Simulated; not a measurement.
# ZrSiS: zone-centre modes as displacements

ZrSiS (space group P4/nmm, No. 129). Drawn are two of the zone-centre modes. The arrows give direction and relative size of each atom's displacement. Modes computed with PBEsol+D3(BJ) by linear response, at the computed lattice constants.

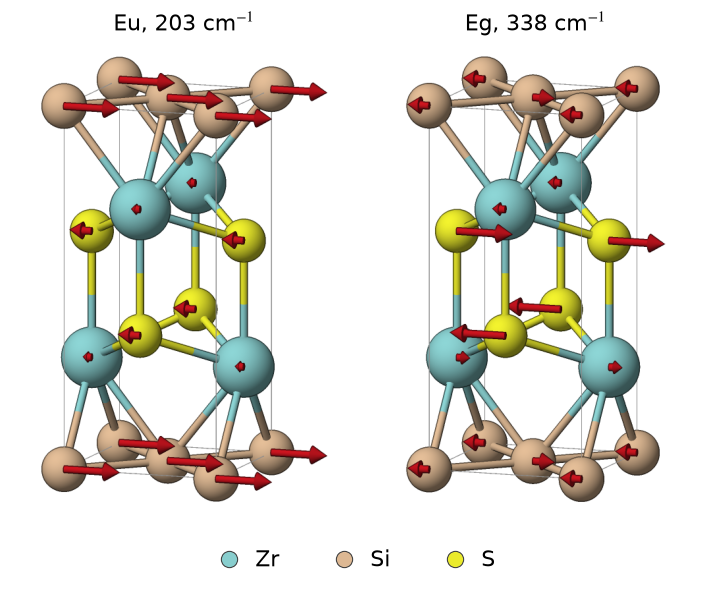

- The Eu mode at 203 cm⁻¹ is twofold, so the motion can also point elsewhere; in it Si has 78 % of the kinetic energy.
- The Eg mode at 338 cm⁻¹ is twofold, so the motion can also point elsewhere; in it S has 77 % of the kinetic energy.

Cost of the run (DFPT phonons, PBEsol+D3(BJ), ZrSiS, 6 atoms, k-mesh 10×10×4, cutoff 420 eV): 5.4 s of wall time on 1 × NVIDIA GB200 with 16 threads of Arm Neoverse V2, shared host.
